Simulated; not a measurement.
## Single-point calculation of SiO2

The run: single-point calculation of SiO2 (24 atoms in the cell). Method and program: DFT LDA, scalar-relativistic, plane waves, PAW, no spin polarisation.

The structure derives from a Materials Project entry. Figures and captions count atoms from 1; the log counts them from 0 in places.

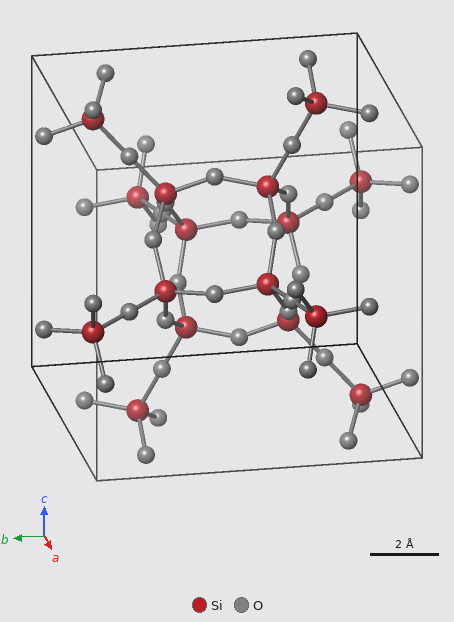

*The structure as given in the input (ball-and-stick view of the cell 2 times as large as that of the calculation, set on its symmetry axes, seen at an oblique angle). An atom can appear more than once, as a periodic image.*

Near neighbours in the periodic cell (some may lie outside the picture): Si has 4 O at 1.59 to 1.61 Å; O has 2 Si at 1.59 to 1.61 Å.

### The input
```yaml
crystal:
  lattice:
    - [-4.94147894, 4.94147894, 4.94147894]
    - [4.94147894, -4.94147894, 4.94147894]
    - [4.94147894, 4.94147894, -4.94147894]
  atoms:
    - { symbol: Si, position: [0.3138788, 0.3138788, 0.3138788] }
    - { symbol: Si, position: [0.0, 0.3138788, 0.0] }
    - { symbol: Si, position: [0.0, 0.0, 0.3138788] }
    - { symbol: Si, position: [0.3138788, 0.0, 0.0] }
    - { symbol: Si, position: [0.0, 0.0, 0.6861212] }
    - { symbol: Si, position: [0.6861212, 0.0, 0.0] }
    - { symbol: Si, position: [0.0, 0.6861212, 0.0] }
    - { symbol: Si, position: [0.6861212, 0.6861212, 0.6861212] }
    - { symbol: O, position: [0.5, 0.5, 0.5] }
    - { symbol: O, position: [0.0, 0.5, 0.0] }
    - { symbol: O, position: [0.0, 0.0, 0.5] }
    - { symbol: O, position: [0.5, 0.0, 0.0] }
    - { symbol: O, position: [0.18888488, 0.18888488, 0.37776976] }
    - { symbol: O, position: [0.18888488, 0.37776976, 0.18888488] }
    - { symbol: O, position: [0.81111512, 0.0, 0.18888488] }
    - { symbol: O, position: [0.0, 0.81111512, 0.18888488] }
    - { symbol: O, position: [0.37776976, 0.18888488, 0.18888488] }
    - { symbol: O, position: [0.18888488, 0.81111512, 0.0] }
    - { symbol: O, position: [0.81111512, 0.18888488, 0.0] }
    - { symbol: O, position: [0.18888488, 0.0, 0.81111512] }
    - { symbol: O, position: [0.62223024, 0.81111512, 0.81111512] }
    - { symbol: O, position: [0.81111512, 0.62223024, 0.81111512] }
    - { symbol: O, position: [0.0, 0.18888488, 0.81111512] }
    - { symbol: O, position: [0.81111512, 0.81111512, 0.62223024] }
basis:
  ecutwfc: 420
kpoints:
  mp_grid: { grid: [4, 4, 4] }
hamiltonian:
  xc: lda
scf:
  occupations: { method: gaussian, width: 0.1 }
output:
  forces: true
  stress: true
  eigenvalues: true
```

Machine: 4 threads of Oxide Virtual Turin-like (Zen 5), 32 GiB of memory available, shared host.

Command:
```bash
dft run input.yaml --threads 4 --pin off --max-ram 10240MiB --backend cpu --events-out ev --progress --plain --runs-dir out
```

### Log
```
Engine: dft, x86_64-unknown-linux-gnu
Pseudopotentials: kind: paw
Pseudopotential: Si, paw, valence charge 4, recommended cutoff 420 eV (normal), Si.paw
Pseudopotential: O, paw, valence charge 6, recommended cutoff 420 eV (normal), O.paw
Functional definition: SPW92
  exchange = slater_x
  correlation = pw_c
Crystal: 24 atoms, lattice volume = 482.648 Å³
Basis set: ecut = 420 eV, 9453 PW (Γ)
Bands: 88, of which v1, the nominal top of the filled ones, is band 64 counted from 1 (63 counted from 0)
Symmetry: 48 space group operations
Space group: Im-3m (ITA 229), of the structure as read, at distance tolerance 7.8e-5 Å
k-points: 8 of 64
Non-local potential: Si, projectors of the file, l = 0: 2, l = 1: 2, l = 2: 2
Non-local potential: O, projectors of the file, l = 0: 2, l = 1: 2, l = 2: 1
PAW form: soft (Blöchl's): semilocal exchange-correlation on the pseudo side does not see the compensation charge
PAW frozen core: Si, regenerated for the run's functional, and the local potential with it (the file was generated under x = pbe(κ = 0.804, μ = 0.2195149727645171), c = pbe(β = 0.06672455060314922))
PAW frozen core: O, regenerated for the run's functional, and the local potential with it (the file was generated under x = pbe(κ = 0.804, μ = 0.2195149727645171), c = pbe(β = 0.06672455060314922))
PAW one-centre angular grid: Si, 110 points (default); XC on 64 Gauss nodes
PAW one-centre angular grid: O, 110 points (default); XC on 64 Gauss nodes
Initial density: superposition of atomic densities (neutral atoms: chi_scale 0, normalization atom), corrected by the library's trained network
Initial wavefunctions: pseudopotential atomic-orbital guess
Functional: x = slater, c = lda
SCF iter   1: F=—  HF=-13781.125980 eV  |F-HF|=—  |Δ(HF+E_count)|=         —  Δρ=1.09e-2  dr2=5.18e-1  ethr=1.77e-3  ⟨swp⟩=7.1  Hψ=3683  notcnv=0  defer=38
preconditioner: auto → Resta (q_TF=auto, 2.187 Å⁻¹)  ε∞=2.4  [insulator: Δε(μ)=5.384 eV  Ē_g=16.150 eV  σ=0.100 eV  W_gap=1.00  n_scr=78 (ndim 8)  ℏωp=19.1 eV  f_vac=0.416  D(μ)=0.00/eV (n_scr^D=0)  ε∞_Penn≈2.4  vacuum switching on, ρ_ref=1.9e-2 e/Å³]
SCF iter   2: F=—  HF=-13780.989186 eV  |F-HF|=—  |Δ(HF+E_count)|=   1.37e-1  Δρ=3.21e-3  dr2=1.70e-2  ethr=4.05e-4  ⟨swp⟩=2.0  Hψ=1245  notcnv=0  defer=143
SCF iter   3: F=—  HF=-13780.988138 eV  |F-HF|=—  |Δ(HF+E_count)|=   1.05e-3  Δρ=1.28e-3  dr2=4.74e-3  ethr=1.33e-5  ⟨swp⟩=2.0  Hψ=981  notcnv=0  defer=31
automatic band count: iteration 3 solves 74 bands in place of 88: the levels show a gap, and the empty bands left out lie too high to hold charge; the band table lists the bands solved (type scf.n_extra_bands for more)
SCF iter   4: F=—  HF=-13780.988405 eV  |F-HF|=—  |Δ(HF+E_count)|=   2.67e-4  Δρ=3.93e-4  dr2=5.29e-4  ethr=3.70e-6  ⟨swp⟩=2.0  Hψ=817  notcnv=0  defer=31
SCF iter   5: F=—  HF=-13780.988322 eV  |F-HF|=—  |Δ(HF+E_count)|=   8.30e-5  Δρ=8.14e-5  dr2=3.19e-5  ethr=4.13e-7  ⟨swp⟩=2.2  Hψ=1003  notcnv=0  defer=31
SCF iter   6: F=—  HF=-13780.988742 eV  |F-HF|=—  |Δ(HF+E_count)|=   4.20e-4  Δρ=1.38e-5  dr2=9.17e-7  ethr=2.49e-8  ⟨swp⟩=2.0  Hψ=932  notcnv=0  defer=31
SCF iter   7: F=-13780.988743 eV  HF=-13780.988743 eV  |F-HF|=8.74e-9  |Δ(HF+E_count)|=   6.46e-7  Δρ=2.11e-6  dr2=1.71e-8  ethr=7.81e-11  ⟨swp⟩=14.2  Hψ=2875  notcnv=0
SCF 1 converged in 7 iterations: F = -13780.988743 eV  dr2 = 1.71e-8
  greatest PAW one-centre occupation: 0.857 electrons in one spin orbital (limit 2), on the O atom at site 23 (counted from 0), in its partial waves of l = 0
```

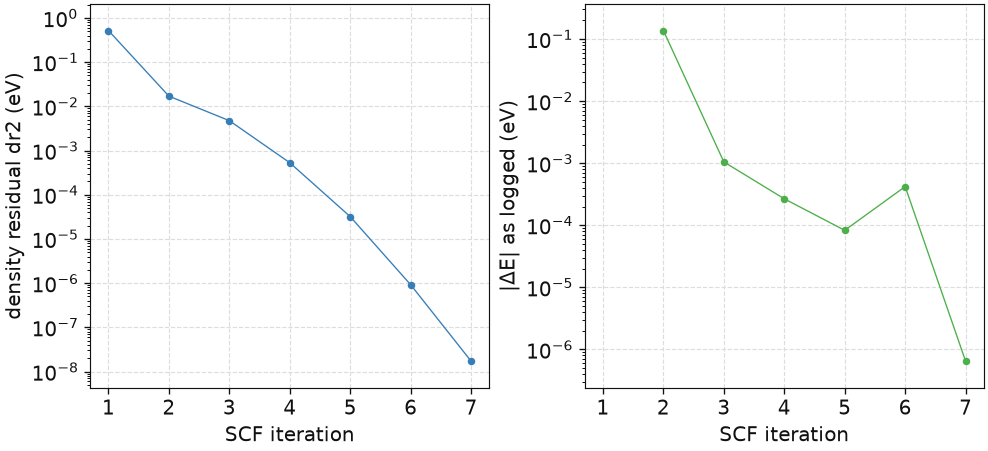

*Convergence of the self-consistent field: density residual dr2 and size of the energy change against the SCF iteration.*

The residual falls at every step.

```
SCF converged after 7 iterations
Free energy (F): -13780.988743 eV
Harris-Foulkes:  -13780.988743 eV  (|F-HF|=8.74e-9)
Internal energy: -13780.988743 eV  (E = F + TS)
E sigma→0 (E₀):  -13780.988743 eV
Fermi energy:    1.285163 eV
--- Per-component energies (eV) ---
  E_band       = -1078.468582
  E_kinetic    = 3203.487247
  E_local      = -13662.200960  (includes V_loc(G=0)·N_el)
  E_nonlocal   = 1003.445385
  E_hartree    = 5445.292372
  E_xc         = -1603.915963
  E_vxc        = -1876.779955  (∫ρ·V_xc dr)
  E_paw        = -6265.267818  (= ΣΔE_a)
  E_vpaw       = -637.053829  (= ΣTr[D̂ρ^β])
  E_aug_tail   = 0.042764  (compensation charges beyond the density's cutoff)
  E_ewald      = -1904.097160
  E_core_change = 2.225390  (= ΣΔE_core)
  E_smearing   = -0.000000  (= −TS)
  E_closure    = 0.000000  (closes the sum)
  Σ components = -13780.988743   (vs F -13780.988743, Δ=0.00e0)
--- Forces (eV/Å), atoms counted from 1 ---
  atom   1  Si    -0.09781505    -0.09781505    -0.09781505
  atom   2  Si    -0.09781505     0.09781505    -0.09781505
  atom   3  Si    -0.09781505    -0.09781505     0.09781505
  atom   4  Si     0.09781505    -0.09781505    -0.09781505
  atom   5  Si     0.09781505     0.09781505    -0.09781505
  atom   6  Si    -0.09781505     0.09781505     0.09781505
  atom   7  Si     0.09781505    -0.09781505     0.09781505
  atom   8  Si     0.09781505     0.09781505     0.09781505
  atom   9  O      0.00000000    -0.00000000     0.00000000
  atom  10  O      0.00000000    -0.00000000     0.00000000
  atom  11  O     -0.00000000     0.00000000    -0.00000000
  atom  12  O      0.00000000     0.00000000    -0.00000000
  atom  13  O     -0.03591889    -0.03591889     0.00000000
  atom  14  O     -0.03591889     0.00000000    -0.03591889
  atom  15  O     -0.03591889     0.00000000     0.03591889
  atom  16  O     -0.00000000    -0.03591889     0.03591889
  atom  17  O     -0.00000000    -0.03591889    -0.03591889
  atom  18  O      0.03591889    -0.03591889     0.00000000
  atom  19  O     -0.03591889     0.03591889    -0.00000000
  atom  20  O      0.03591889    -0.00000000    -0.03591889
  atom  21  O      0.00000000     0.03591889     0.03591889
  atom  22  O      0.03591889    -0.00000000     0.03591889
  atom  23  O      0.00000000     0.03591889    -0.03591889
  atom  24  O      0.03591889     0.03591889     0.00000000
  max |Σ_I F_I| component: 9.02e-17 eV/Å
--- Stress (GPa, compression-positive) ---
       -1.120831      -0.000000      -0.000000
        0.000000      -1.120831       0.000000
        0.000000      -0.000000      -1.120831
  P = ⅓ Tr σ = -1.1208 GPa (-11.208 kbar)
--- Band table (eV; the first three rows and the last of 8) ---
  k-point 0: bands = ["-20.7208", "-19.8116", "-19.8116", "-19.8116", "-19.7898", "-19.7898", "-19.7898", "-18.7162", "-18.6054", "-18.6054", "-18.6054", "-18.5526", "-18.5526", "-18.5302", "-18.5302", "-18.5302", "-11.3492", "-9.3780", "-9.3780", "-9.3780", "-8.7758", "-8.7758", "-8.7758", "-7.1124", "-7.1124", "-7.1124", "-7.0076", "-7.0076", "-6.8459", "-6.8459", "-6.8459", "-6.3967", "-5.4457", "-4.6212", "-4.6212", "-4.6212", "-4.5427", "-4.5427", "-4.1290", "-4.1290", "-4.1290", "-3.5312", "-3.5312", "-3.5312", "-3.3703", "-3.3703", "-3.3703", "-2.9500", "-2.9500", "-2.9500", "-2.9265", "-2.9265", "-2.8460", "-2.8460", "-2.8460", "-2.7588", "-2.7588", "-2.7588", "-2.5201", "-2.5201", "-1.6036", "-1.6036", "-1.6036", "-1.4647", "4.0326", "6.0130", "6.7599", "6.7599", "6.7599", "7.1394", "7.2104", "7.2104", "7.6365", "7.6365"]
  k-point 1: bands = ["-20.6639", "-20.0960", "-20.0264", "-19.8123", "-19.7889", "-19.5573", "-19.4681", "-18.7273", "-18.7020", "-18.6199", "-18.6071", "-18.5561", "-18.5558", "-18.5285", "-18.5271", "-18.5251", "-11.1523", "-9.8147", "-9.6520", "-9.3595", "-8.8051", "-8.5271", "-8.3998", "-7.1896", "-7.0906", "-7.0904", "-7.0031", "-6.9732", "-6.9002", "-6.8456", "-6.7977", "-6.4836", "-5.3800", "-4.6668", "-4.6454", "-4.6295", "-4.5505", "-4.5418", "-4.0843", "-4.0633", "-4.0217", "-3.6783", "-3.5846", "-3.5298", "-3.4741", "-3.3477", "-3.3105", "-3.1168", "-2.9858", "-2.9668", "-2.9549", "-2.9412", "-2.8936", "-2.8594", "-2.8187", "-2.7837", "-2.7644", "-2.7624", "-2.3044", "-2.1800", "-1.7094", "-1.7088", "-1.6344", "-1.4680", "4.2996", "5.9084", "6.4140", "6.7717", "6.8244", "6.9579", "7.0755", "7.1467", "7.3709", "7.6814"]
  k-point 2: bands = ["-20.5727", "-20.2763", "-20.1053", "-19.8130", "-19.7881", "-19.4634", "-19.1812", "-18.9500", "-18.6755", "-18.6463", "-18.6086", "-18.5587", "-18.5586", "-18.5271", "-18.5241", "-18.5211", "-10.8037", "-10.3008", "-9.8203", "-9.3405", "-8.8332", "-8.3810", "-8.0929", "-7.3023", "-7.1298", "-7.0394", "-6.9838", "-6.9406", "-6.8960", "-6.8449", "-6.7050", "-6.6561", "-5.2958", "-4.7305", "-4.6671", "-4.6369", "-4.5552", "-4.5403", "-3.9957", "-3.9663", "-3.8643", "-3.8363", "-3.6862", "-3.6481", "-3.5215", "-3.3443", "-3.2424", "-3.2049", "-3.1393", "-2.9542", "-2.9537", "-2.9373", "-2.8876", "-2.7976", "-2.7919", "-2.7834", "-2.7762", "-2.7645", "-1.9935", "-1.9602", "-1.9234", "-1.8222", "-1.7067", "-1.4716", "4.7764", "5.4313", "6.1526", "6.7208", "6.8116", "6.8251", "7.1405", "7.2816", "7.3930", "7.7312"]
  k-point 7: bands = ["-20.3228", "-20.2754", "-20.2754", "-20.2754", "-19.3642", "-19.1855", "-19.1855", "-19.1855", "-18.6745", "-18.6745", "-18.6745", "-18.5648", "-18.5648", "-18.5181", "-18.5181", "-18.5181", "-10.3210", "-10.3210", "-10.3210", "-9.7010", "-8.3933", "-7.9491", "-7.9491", "-7.9491", "-7.1986", "-7.1986", "-7.1986", "-6.7429", "-6.7429", "-6.7429", "-6.6471", "-6.6471", "-5.1826", "-4.7460", "-4.7460", "-4.7460", "-4.5955", "-4.5955", "-4.1158", "-4.1158", "-3.7548", "-3.7548", "-3.7548", "-3.5173", "-3.5173", "-3.5173", "-3.0266", "-3.0266", "-3.0266", "-2.9036", "-2.9036", "-2.9036", "-2.8139", "-2.8139", "-2.8139", "-2.7124", "-2.7124", "-2.7124", "-2.2142", "-2.2142", "-2.2142", "-1.6561", "-1.6561", "-1.4806", "5.2484", "5.9925", "5.9925", "5.9925", "6.3643", "6.3643", "6.9633", "7.7779", "7.9675", "7.9675"]
```

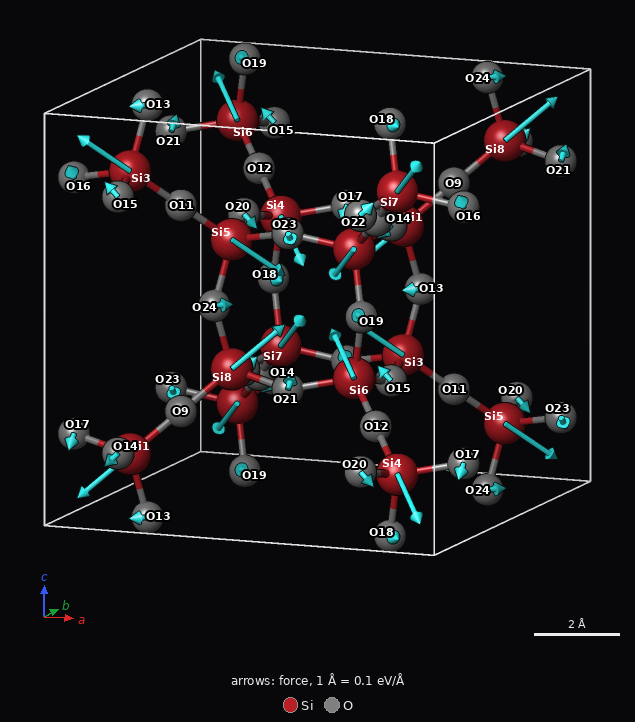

*Forces on the atoms as teal arrows (ball-and-stick view of the cell 2 times as large as that of the calculation, set on its symmetry axes, seen slightly off an axis; atoms are numbered from 1 in the order of the input).*

The largest act on all 8 Si atoms (0.17 eV/Å). The geometry is not a stationary point of this energy.

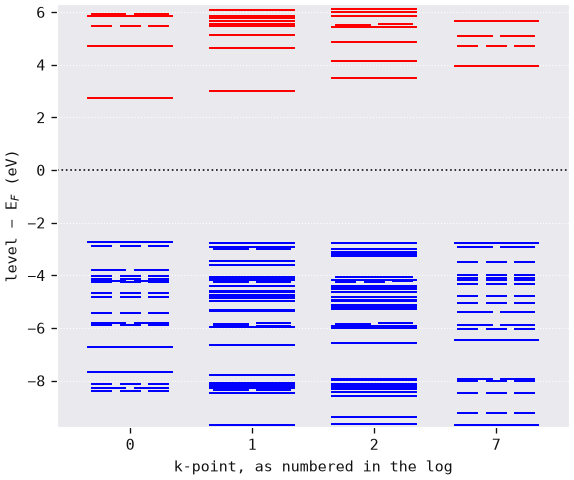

*Kohn–Sham levels near the Fermi level (dotted) at the few k-points that the log prints; levels within 0.02 eV of each other stand side by side.*

Among these points the highest filled and lowest empty levels are 5.50 eV apart, which is the gap on the mesh.

### Results in brief

| quantity | value |
| --- | --- |
| outcome | converged |
| space group (tolerance 0.01 Å) | Im-3m (229) |
| electrons treated | 128 |
| free energy | −13780.9887 eV |
| Fermi energy | 1.285 eV |
| gap on the k-point mesh | 5.50 eV |
| pressure | −1.12 GPa |
| largest force (length of the vector) | 0.169 eV/Å |
| wall time | 6.6 s (CPU time 21 s) |
| peak memory | 1.3 GiB |
